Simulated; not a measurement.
## Molecular dynamics, with input and output: GeF$_{3}$ (charge −1)

The run: molecular dynamics of GeF$_{3}$, charge −1. Method and program: RKS r2SCAN/6-31G*.

The geometry comes from this level: r2SCAN-D4/def2-TZVPD. Figures and captions count atoms from 1; the log counts them from 0 in places.

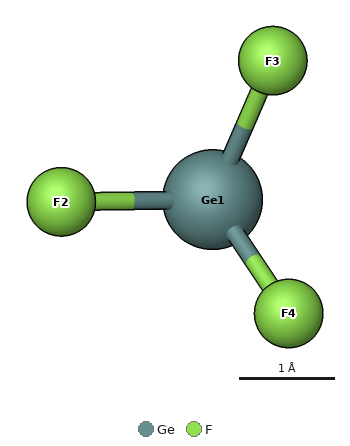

The structure as given in the input (ball-and-stick view, seen on its broad side; atoms are numbered from 1 in the order of the input). Sticks mark near contacts. Bond lengths as drawn: F–Ge 1.82 Å.

### Key numbers

```csv
quantity,value
outcome,finished
mean temperature over the second half,203 K
trajectory,"15 steps, 15 fs"
ensemble,nvt_nose_hoover
temperature in the input,1000 K
time step,1 fs
potential energy (last step),−64661.7382 eV
SCF solution under orbital rotations (last step),stable
largest force (length of the vector) (last step),2.428 eV/Å
hardware,"4 threads of Arm Neoverse V2, 23 GiB of memory available, shared host"
wall time,15 s (CPU time 53 s)
peak memory,0.14 GiB
```

### Remarks

So short a trajectory is not equilibrated. The temperature stays far from the 1000 K of the thermostat over the second half: the run isn't equilibrated.

### Input
```yaml
crystal:
  periodic: [false, false, false]
  atoms:
    - {symbol: Ge, position_ang: [-0.005527, 0.005246, 0.715497]}
    - {symbol: F, position_ang: [1.546912, -0.031211, -0.226335]}
    - {symbol: F, position_ang: [-0.745096, 1.351045, -0.254197]}
    - {symbol: F, position_ang: [-0.796280, -1.325080, -0.234964]}
basis:
  gaussian: {orbitals: "6-31G*"}
total_charge: -1
hamiltonian: {xc: {name: r2SCAN}}
md: {timestep: 1 fs, n_steps: 15, ensemble: nvt_nose_hoover, temperature: 1000, initial_velocities: maxwell_boltzmann, seed: 231}
scf: {omitted_lower_state_checks: [starts]}
```

Command:
```bash
dft run in.yaml --threads 4 --pin off --events-out ev --progress --plain --max-ram 3916MiB
```

### The program's output
```
Functional definition: r2SCAN
  name "r2SCAN"
  cite "Furness, Kaplan, Ning, Perdew & Sun, J. Phys. Chem. Lett. 11, 8208 (2020) doi:10.1021/acs.jpclett.0c02405"
  cite "Furness, Kaplan, Ning, Perdew & Sun, J. Phys. Chem. Lett. 11, 9248 (2020) doi:10.1021/acs.jpclett.0c03077"
  parent r2scan
  parameter k0 = 0.174
  parameter k1 = 0.065
  parameter a1 = 4.9479
  exchange = r2scan_x(k0 = k0, k1 = k1, a1 = a1)
  correlation = r2scan_c
these checks for a lower state are left out or cut short: starts
739 factors; their error is unknown
mean field evaluation 1: about -64661.7457 eV, gradient 1.5e1 eV
mean field evaluation 2: about -64661.7658 eV, gradient 1.7e1 eV
mean field evaluation 4: about -64661.9992 eV, gradient 5.8e-1 eV
mean field evaluation 8: about -64661.9815 eV, gradient 1.3e-2 eV
mean field -64661.98152574 eV, -2376.2839916056 hartree, gradient 2.3e-5 eV, S^2 0.000000; 0 other end points of the search recorded, 0 dependent functions left out
the calculation of the forces begins
reference -64661.98153681 eV, -2376.2839920123 hartree; 30, 30 occupied and 50, 50 virtual orbitals, 739 factors
md step     0: t =     0.00 fs  T =  1000.0 K  F+E_penalty+E_count = -64661.98152574 eV  E_kin = 0.258520 eV  conserved = -64661.72300574 eV  (24 SCF iters)
these checks for a lower state are left out or cut short: starts, cluster_reference, orbital_swaps, neighbouring_geometries, increment
739 factors; their error is unknown
mean field evaluation 16: about -64661.9916 eV, gradient 7.4e-1 eV
mean field -64661.97500957 eV, -2376.2837521409 hartree, gradient 1.6e-5 eV, S^2 0.000000; 0 other end points of the search recorded, 0 dependent functions left out
[... from here on the field's lines of each further geometry are left out, up to the last ...]
md step     1: t =     1.00 fs  T =   975.0 K  F+E_penalty+E_count = -64661.97500957 eV  E_kin = 0.252055 eV  conserved = -64661.72295424 eV  (28 SCF iters)
md step     2: t =     2.00 fs  T =   929.4 K  F+E_penalty+E_count = -64661.96316193 eV  E_kin = 0.240271 eV  conserved = -64661.72289215 eV  (29 SCF iters)
md step     3: t =     3.00 fs  T =   866.6 K  F+E_penalty+E_count = -64661.94685921 eV  E_kin = 0.224041 eV  conserved = -64661.72282511 eV  (29 SCF iters)
md step     4: t =     4.00 fs  T =   790.4 K  F+E_penalty+E_count = -64661.92708437 eV  E_kin = 0.204346 eV  conserved = -64661.72275542 eV  (29 SCF iters)
md step     5: t =     5.00 fs  T =   704.9 K  F+E_penalty+E_count = -64661.90487032 eV  E_kin = 0.182218 eV  conserved = -64661.72268563 eV  (29 SCF iters)
md step     6: t =     6.00 fs  T =   613.8 K  F+E_penalty+E_count = -64661.88125058 eV  E_kin = 0.158689 eV  conserved = -64661.72262063 eV  (29 SCF iters)
md step     7: t =     7.00 fs  T =   521.2 K  F+E_penalty+E_count = -64661.85721168 eV  E_kin = 0.134743 eV  conserved = -64661.72256093 eV  (29 SCF iters)
md step     8: t =     8.00 fs  T =   430.5 K  F+E_penalty+E_count = -64661.83366939 eV  E_kin = 0.111293 eV  conserved = -64661.72250774 eV  (29 SCF iters)
md step     9: t =     9.00 fs  T =   344.9 K  F+E_penalty+E_count = -64661.81144759 eV  E_kin = 0.089161 eV  conserved = -64661.72246147 eV  (29 SCF iters)
md step    10: t =    10.00 fs  T =   267.1 K  F+E_penalty+E_count = -64661.79126609 eV  E_kin = 0.069063 eV  conserved = -64661.72242280 eV  (29 SCF iters)
md step    11: t =    11.00 fs  T =   199.6 K  F+E_penalty+E_count = -64661.77373233 eV  E_kin = 0.051603 eV  conserved = -64661.72239142 eV  (29 SCF iters)
md step    12: t =    12.00 fs  T =   144.2 K  F+E_penalty+E_count = -64661.75934000 eV  E_kin = 0.037273 eV  conserved = -64661.72236755 eV  (30 SCF iters)
md step    13: t =    13.00 fs  T =   102.3 K  F+E_penalty+E_count = -64661.74846742 eV  E_kin = 0.026450 eV  conserved = -64661.72235102 eV  (30 SCF iters)
md step    14: t =    14.00 fs  T =    75.0 K  F+E_penalty+E_count = -64661.74137886 eV  E_kin = 0.019399 eV  conserved = -64661.72234155 eV  (24 SCF iters)
the calculation of the forces begins
reference -64661.73823770 eV, -2376.2750509351 hartree; 30, 30 occupied and 50, 50 virtual orbitals, 739 factors
these checks for a lower state are left out or cut short: starts
739 factors; their error is unknown
mean field -64661.73822658 eV, -2376.2750505263 hartree, gradient 7.6e-6 eV, S^2 0.000000; 0 other end points of the search recorded, 0 dependent functions left out
the calculation of the forces begins
reference -64661.73823770 eV, -2376.2750509351 hartree; 30, 30 occupied and 50, 50 virtual orbitals, 739 factors
md step    15: t =    15.00 fs  T =    63.0 K  F+E_penalty+E_count = -64661.73822658 eV  E_kin = 0.016274 eV  conserved = -64661.72233907 eV  (13 SCF iters)
```

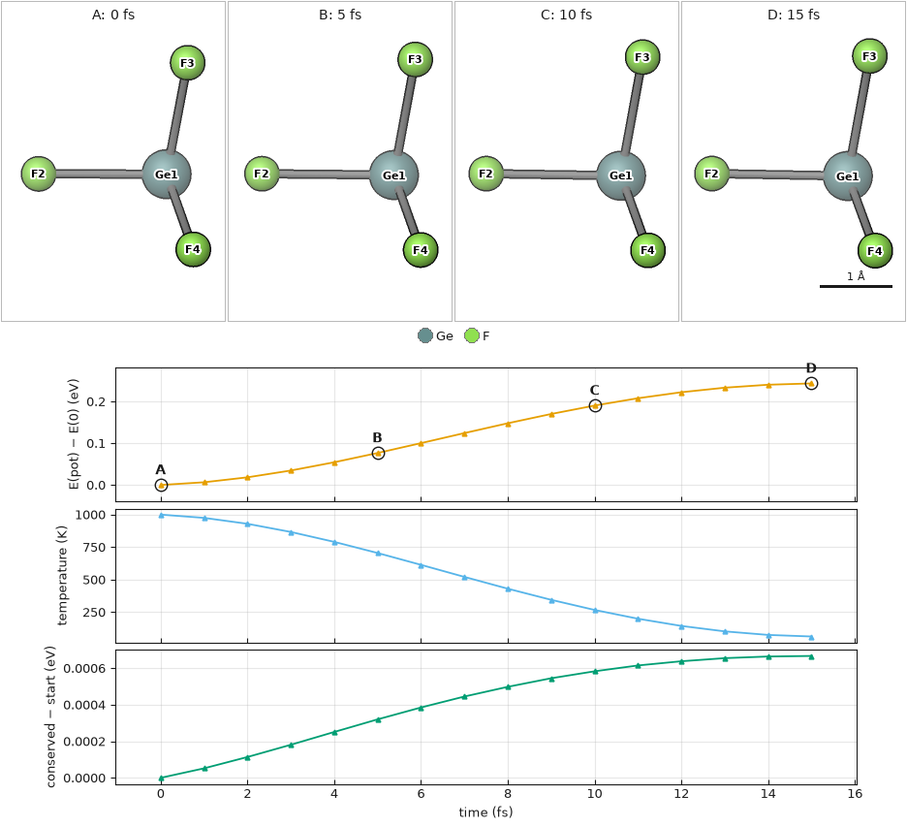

Frames of the molecular dynamics (ball-and-stick, seen at a tilt) above the curves, on which the letters mark them. The trajectory kept here has 16 frames over 15 fs. The temperature starts at 1000 K, ranges from 63 to 1000 K and averages 203 K over the second half. The potential energy ends 0.243 eV above its first value. The conserved quantity stays within 0.00067 eV. After an unweighted best fit of the last frame on the first, the root-mean-square displacement is 0.07 Å.

```
Total energy: -64661.73823770 eV, -2376.2750509351 hartree
Atom 0 at    -0.014692    -0.016566     0.725323 Å, force     0.713657     1.362844    -1.878583 eV/Å
Atom 1 at     1.642921    -0.022034    -0.251939 Å, force    -1.516356    -0.058610     0.875400 eV/Å
Atom 2 at    -0.788972     1.438575    -0.291093 Å, force     0.706774    -1.416565     0.980512 eV/Å
Atom 3 at    -0.813375    -1.338400    -0.210027 Å, force     0.095925     0.112331     0.022672 eV/Å
Dipole moment:    -0.056110    -0.110660     0.354007 e Å
Checks for a lower state left out: starts
```

### Trajectory as extended XYZ (Å, eV, eV/Å), 16 frames, from step=0 to step=15
```
4
Properties=species:S:1:pos:R:3:forces:R:3 step=0 time_fs=0.0 energy=-64661.98153 temperature=1000.0
Ge   -0.0055    0.0052    0.7155    0.0027  -0.0022  -0.3053
F     1.5469   -0.0312   -0.2263   -0.1082   0.0028   0.1011
F    -0.7451    1.3510   -0.2542    0.0510  -0.0932   0.1028
F    -0.7963   -1.3251   -0.2350    0.0545   0.0927   0.1014
4
Properties=species:S:1:pos:R:3:forces:R:3 step=1 time_fs=1.0 energy=-64661.97501 temperature=975.0
Ge   -0.0065    0.0032    0.7174    0.0870   0.1633  -0.5636
F     1.5564   -0.0305   -0.2300   -0.3014   0.0010   0.2178
F    -0.7495    1.3598   -0.2588    0.1464  -0.2757   0.2343
F    -0.7978   -1.3265   -0.2337    0.0680   0.1114   0.1115
4
Properties=species:S:1:pos:R:3:forces:R:3 step=2 time_fs=2.0 energy=-64661.96316 temperature=929.4
Ge   -0.0074    0.0011    0.7191    0.1661   0.3171  -0.8002
F     1.5658   -0.0299   -0.2336   -0.4794  -0.0017   0.3251
F    -0.7538    1.3684   -0.2634    0.2331  -0.4433   0.3549
F    -0.7992   -1.3279   -0.2324    0.0803   0.1280   0.1202
4
Properties=species:S:1:pos:R:3:forces:R:3 step=3 time_fs=3.0 energy=-64661.94686 temperature=866.6
Ge   -0.0083   -0.0009    0.7208    0.2397   0.4586  -1.0138
F     1.5749   -0.0292   -0.2370   -0.6419  -0.0052   0.4227
F    -0.7581    1.3767   -0.2677    0.3110  -0.5958   0.4640
F    -0.8007   -1.3292   -0.2311    0.0911   0.1424   0.1271
4
Properties=species:S:1:pos:R:3:forces:R:3 step=4 time_fs=4.0 energy=-64661.92708 temperature=790.4
Ge   -0.0092   -0.0029    0.7223    0.3077   0.5881  -1.2039
F     1.5837   -0.0285   -0.2402   -0.7885  -0.0094   0.5102
F    -0.7621    1.3848   -0.2718    0.3804  -0.7330   0.5616
F    -0.8020   -1.3304   -0.2297    0.1005   0.1543   0.1321
4
Properties=species:S:1:pos:R:3:forces:R:3 step=5 time_fs=5.0 energy=-64661.90487 temperature=704.9
Ge   -0.0100   -0.0048    0.7237    0.3700   0.7057  -1.3704
F     1.5921   -0.0279   -0.2431   -0.9196  -0.0140   0.5878
F    -0.7660    1.3925   -0.2756    0.4414  -0.8554   0.6478
F    -0.8034   -1.3316   -0.2282    0.1082   0.1637   0.1349
4
Properties=species:S:1:pos:R:3:forces:R:3 step=6 time_fs=6.0 energy=-64661.88125 temperature=613.8
Ge   -0.0108   -0.0066    0.7249    0.4267   0.8121  -1.5135
F     1.6000   -0.0272   -0.2458   -1.0357  -0.0189   0.6554
F    -0.7696    1.3997   -0.2791    0.4947  -0.9635   0.7228
F    -0.8046   -1.3326   -0.2267    0.1143   0.1703   0.1352
4
Properties=species:S:1:pos:R:3:forces:R:3 step=7 time_fs=7.0 energy=-64661.85721 temperature=521.2
Ge   -0.0115   -0.0082    0.7259    0.4780   0.9079  -1.6339
F     1.6074   -0.0266   -0.2481   -1.1375  -0.0240   0.7135
F    -0.7730    1.4065   -0.2822    0.5407  -1.0581   0.7873
F    -0.8058   -1.3336   -0.2250    0.1187   0.1742   0.1331
4
Properties=species:S:1:pos:R:3:forces:R:3 step=8 time_fs=8.0 energy=-64661.83367 temperature=430.5
Ge   -0.0122   -0.0098    0.7267    0.5241   0.9937  -1.7324
F     1.6143   -0.0259   -0.2500   -1.2255  -0.0291   0.7623
F    -0.7761    1.4127   -0.2850    0.5801  -1.1400   0.8418
F    -0.8070   -1.3345   -0.2234    0.1214   0.1754   0.1284
4
Properties=species:S:1:pos:R:3:forces:R:3 step=9 time_fs=9.0 energy=-64661.81145 temperature=344.9
Ge   -0.0128   -0.0112    0.7273    0.5651   1.0704  -1.8098
F     1.6205   -0.0253   -0.2516   -1.3007  -0.0342   0.8023
F    -0.7790    1.4184   -0.2873    0.6133  -1.2100   0.8866
F    -0.8081   -1.3353   -0.2216    0.1224   0.1738   0.1209
4
Properties=species:S:1:pos:R:3:forces:R:3 step=10 time_fs=10.0 energy=-64661.79127 temperature=267.1
Ge   -0.0133   -0.0125    0.7276    0.6012   1.1385  -1.8671
F     1.6260   -0.0247   -0.2527   -1.3637  -0.0391   0.8338
F    -0.7815    1.4234   -0.2891    0.6408  -1.2689   0.9225
F    -0.8091   -1.3360   -0.2198    0.1217   0.1695   0.1108
4
Properties=species:S:1:pos:R:3:forces:R:3 step=11 time_fs=11.0 energy=-64661.77373 temperature=199.6
Ge   -0.0138   -0.0137    0.7276    0.6328   1.1985  -1.9050
F     1.6309   -0.0241   -0.2535   -1.4153  -0.0438   0.8572
F    -0.7837    1.4278   -0.2905    0.6631  -1.3173   0.9498
F    -0.8101   -1.3366   -0.2179    0.1194   0.1626   0.0981
4
Properties=species:S:1:pos:R:3:forces:R:3 step=12 time_fs=12.0 energy=-64661.75934 temperature=144.2
Ge   -0.0141   -0.0146    0.7274    0.6597   1.2507  -1.9245
F     1.6350   -0.0236   -0.2537   -1.4559  -0.0481   0.8728
F    -0.7855    1.4316   -0.2914    0.6806  -1.3559   0.9689
F    -0.8110   -1.3372   -0.2160    0.1156   0.1533   0.0828
4
Properties=species:S:1:pos:R:3:forces:R:3 step=13 time_fs=13.0 energy=-64661.74847 temperature=102.3
Ge   -0.0144   -0.0155    0.7270    0.6823   1.2955  -1.9261
F     1.6384   -0.0230   -0.2536   -1.4861  -0.0520   0.8809
F    -0.7870    1.4346   -0.2918    0.6936  -1.3851   0.9802
F    -0.8118   -1.3377   -0.2140    0.1103   0.1417   0.0650
4
Properties=species:S:1:pos:R:3:forces:R:3 step=14 time_fs=14.0 energy=-64661.74138 temperature=75.0
Ge   -0.0146   -0.0161    0.7263    0.7003   1.3329  -1.9107
F     1.6410   -0.0225   -0.2530   -1.5062  -0.0556   0.8817
F    -0.7882    1.4369   -0.2917    0.7022  -1.4052   0.9840
F    -0.8126   -1.3381   -0.2120    0.1037   0.1279   0.0449
4
Properties=species:S:1:pos:R:3:forces:R:3 step=15 time_fs=15.0 energy=-64661.73823 temperature=63.0
Ge   -0.0147   -0.0166    0.7253    0.7137   1.3628  -1.8786
F     1.6429   -0.0220   -0.2519   -1.5164  -0.0586   0.8754
F    -0.7890    1.4386   -0.2911    0.7068  -1.4166   0.9805
F    -0.8134   -1.3384   -0.2100    0.0959   0.1123   0.0227
```
